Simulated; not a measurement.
## Single-point calculation, with input and output: Co₄O₄F (part 1 of 3)

System: Co₄O₄F (slab, 9 atoms in the cell).
Method: DFT, PBEsol, plane waves, PAW, spin-polarised.

The structure derives from an entry of the Crystallography Open Database. Figures and captions count atoms from 1; the log counts them from 0 in places.

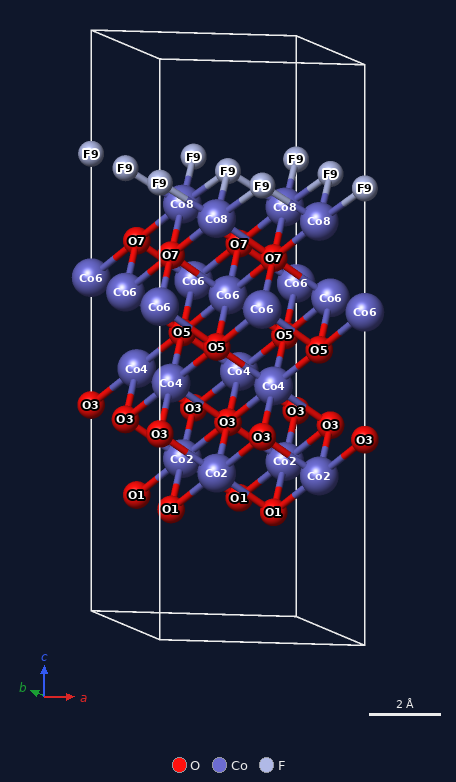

Fig. 1: The input geometry (ball-and-stick view of the 2 × 2 repeat of the cell, with the vacuum cut short, seen slightly off an axis; atoms are numbered from 1 in the order of the input). An atom can appear more than once, as a periodic image. Near neighbours in the periodic cell (some may lie outside the picture): O has 3 Co at 2.08 Å; Co has 6 O at 2.08 to 2.10 Å; O has 6 Co at 2.08 to 2.10 Å; Co has 3 F at 2.03 Å and 3 O at 2.09 Å; F has 3 Co at 2.03 Å.

### The input
```yaml
crystal:
  lattice:
    - [2.9464519542, 0.0, 0.0]
    - [-1.4732259771, 2.5517022434, 0.0]
    - [0.0, 0.0, 27.4201878126]
  atoms:
    - { symbol: O, position: [0.3333333333, 0.6666666667, 0.3099905828], spin: 0.11 }
    - { symbol: Co, position: [0.6666666667, 0.3333333333, 0.3538591361], spin: 0.15 }
    - { symbol: O, position: [0.0, 0.0, 0.3977276896], spin: 0.13 }
    - { symbol: Co, position: [0.3333333333, 0.6666666667, 0.441596243], spin: 2.59 }
    - { symbol: O, position: [0.6666666667, 0.3333333333, 0.4851780804], spin: 0.35 }
    - { symbol: Co, position: [0.0, 0.0, 0.5302497987], spin: 2.62 }
    - { symbol: O, position: [0.3333333333, 0.6666666667, 0.574726441], spin: 0.36 }
    - { symbol: Co, position: [0.6666666667, 0.3333333333, 0.6188210986], spin: 2.35 }
    - { symbol: F, position: [0.0, 0.0, 0.6592081526], spin: 1.0 }
basis:
  ecutwfc: "14.7 Ry"
kpoints:
  mp_grid: { grid: [12, 12, 1] }
hamiltonian:
  xc: pbesol
scf:
  occupations: { method: gaussian, width: 0.1 }
  lower_state_search: "off"
output:
  forces: true
  eigenvalues: true
magnetization:
  spin_polarized: true
efield:
  axis: 3
  dipole_correction: true
  ramp_width: 0.04
```

Run on 2 threads of Arm Neoverse V1, 24 GiB of memory available, shared host.

Command:
```bash
dft run input.yaml --threads 2 --pin off --max-ram 5120MiB --backend cpu --events-out ev --progress --plain --runs-dir out
```

### What the program printed
```
Warning: basis.ecutwfc = 200.00368890801178 eV is below the records' recommended 420 eV, and the density's cutoff is lower with it unless basis.ecutrho_ratio is high enough to keep the records' density cutoff: compare with a run at a higher cutoff
Engine: dft, aarch64-unknown-linux-gnu
Pseudopotentials: kind: paw
Pseudopotential: O, paw, valence charge 6, recommended cutoff 420 eV (normal), O.paw
Pseudopotential: Co, paw, valence charge 17, recommended cutoff 420 eV (normal), Co.paw
Pseudopotential: F, paw, valence charge 7, recommended cutoff 420 eV (normal), F.paw
Functional definition: PBEsol
  exchange = pbesol_x
  correlation = pbesol_c
Crystal: 9 atoms, lattice volume = 206.158 Å³
Basis set: ecut = 200.00368890801178 eV, 1329 PW (Γ), exchange–correlation on 30×30×256 points (8 copies of the dense FFT grid, shifted against one another)
Bands: 66, of which v1, the nominal top of the filled ones, is band 50 counted from 1 (49 counted from 0)
Symmetry: 6 space group operations
k-points: 19 of 144 (time reversal used)
Non-local potential: O, projectors of the file, l = 0: 2, l = 1: 2, l = 2: 1
Non-local potential: Co, projectors of the file, l = 0: 3, l = 1: 2, l = 2: 3, l = 3: 1
Non-local potential: F, projectors of the file, l = 0: 2, l = 1: 2, l = 2: 1
PAW form: soft (Blöchl's): semilocal exchange-correlation on the pseudo side does not see the compensation charge
PAW frozen core: O, regenerated for the run's functional, and the local potential with it (the file was generated under x = pbe(κ = 0.804, μ = 0.2195149727645171), c = pbe(β = 0.06672455060314922))
PAW frozen core: Co, regenerated for the run's functional, and the local potential with it (the file was generated under x = pbe(κ = 0.804, μ = 0.2195149727645171), c = pbe(β = 0.06672455060314922))
PAW frozen core: F, regenerated for the run's functional, and the local potential with it (the file was generated under x = pbe(κ = 0.804, μ = 0.2195149727645171), c = pbe(β = 0.06672455060314922))
PAW one-centre angular grid: O, 110 points (default); XC on 64 Gauss nodes
PAW one-centre angular grid: Co, 590 points (default); XC on 64 Gauss nodes
PAW one-centre angular grid: F, 110 points (default); XC on 64 Gauss nodes
Initial density: superposition of atomic densities (neutral atoms: chi_scale 0, normalization atom)
Starting moments: Σ|m| = 9.66 μB on 9 of 9 sites
Initial wavefunctions: pseudopotential atomic-orbital guess
Functional: x = pbesol(κ = 0.804, μ = 0.12345679012345678), c = pbesol(β = 0.046)
```

Cost: the run behind this (9 atoms in its input) needed 38 s (wall time) on 2 threads of Arm Neoverse V1. The machine was shared, and the program was a development build.
